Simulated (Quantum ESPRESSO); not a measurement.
# Al: electrical resistivity against temperature

Al, cubic, space group Fm3̄m (No. 225); a = 3.977 Å. Computed with LDA in Quantum ESPRESSO: phonons by linear response on 6 × 6 × 6 wavevectors and couplings interpolated to a 48 × 48 × 48 mesh.

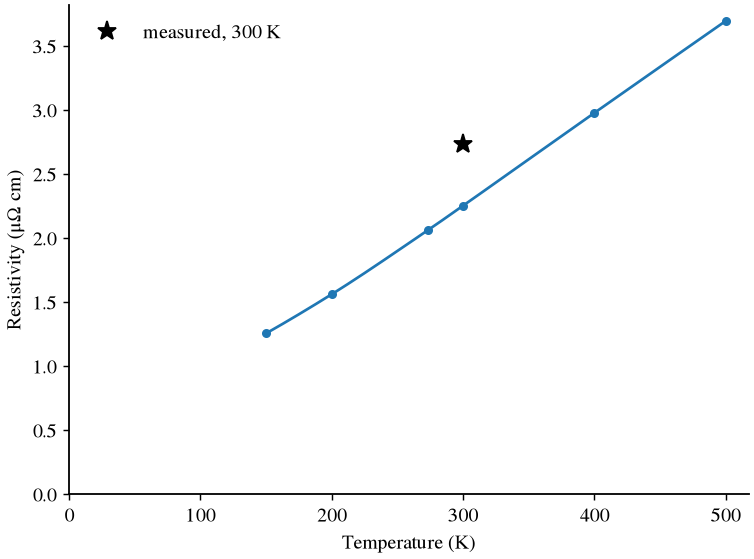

At 300 K scattering by phonons gives 2.25 μΩ cm. The measured resistivity of Al is 2.73 μΩ cm, so the calculation is 18 % too low. Above room temperature the resistivity rises as T to the power 0.97, in proportion to T, as the number of phonons does. Impurities, defects and surfaces, which add to the resistivity of a real sample, are left out.

Wall times in the study that this comes from, which may hold more runs than are used here (LDA, Al, 1 atom, cutoff 598.7 eV), all on 16 MPI ranks of Arm Neoverse V2, shared host:

| program | run | k-mesh | q-mesh | fine q-mesh | dense mesh | wall time |
| --- | --- | --- | --- | --- | --- | --- |
| Quantum ESPRESSO's pw.x | SCF | 18×18×18 | – | – | – | 1.3 s |
| Quantum ESPRESSO's ph.x | phonons by linear response | 18×18×18 | 6×6×6 | – | – | 4.8 min |
| Quantum ESPRESSO's epw.x | resistivity from the Boltzmann equation | 12×12×12 | 6×6×6 | 24×24×24 | 48×48×48 | 12 min |

Each time is that of one step. Some steps read the files of earlier runs, which need not all be listed here.

[This study's Quantum ESPRESSO runs used version 7.5.]
